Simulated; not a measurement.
# Counting the atoms in a cell of HfRu

HfRu (space group Pm3̄m, No. 221); a = 3.247 Å. The picture shows the structure after relaxing cell and atoms with PBE.

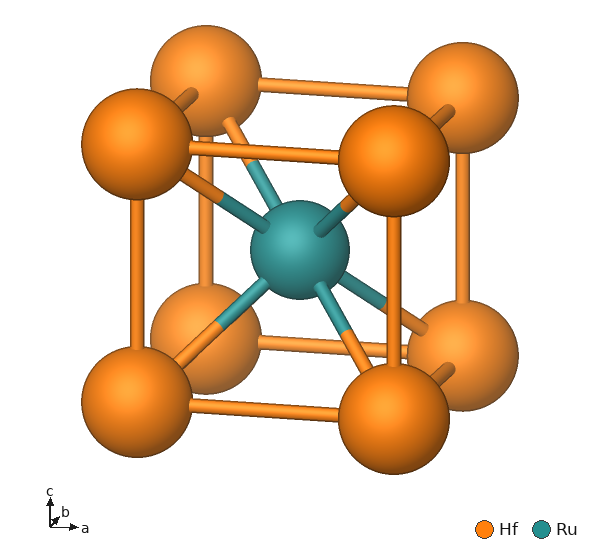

The picture shows more atoms than one cell owns: a corner is shared by eight cells, an edge by four and a face by two. That gives:

| element | place | drawn | share of each | atoms |
| --- | --- | --- | --- | --- |
| Hf | at a corner | 8 | 1/8 | 1 |
| Ru | inside | 1 | 1 | 1 |

So the cell holds 1 Hf and 1 Ru, which is one formula unit of HfRu.

Its volume is 34.23 Å³ and the atoms in it weigh 279.56 u, so the density is 279.56 × 1.6605 / 34.23 = 13.56 g/cm³.

Run time: 5.9 s on 4 threads of Arm Neoverse N1, shared host (cell relaxation, PBE, HfRu, 2 atoms, k-mesh 10×10×10, cutoff 420 eV).
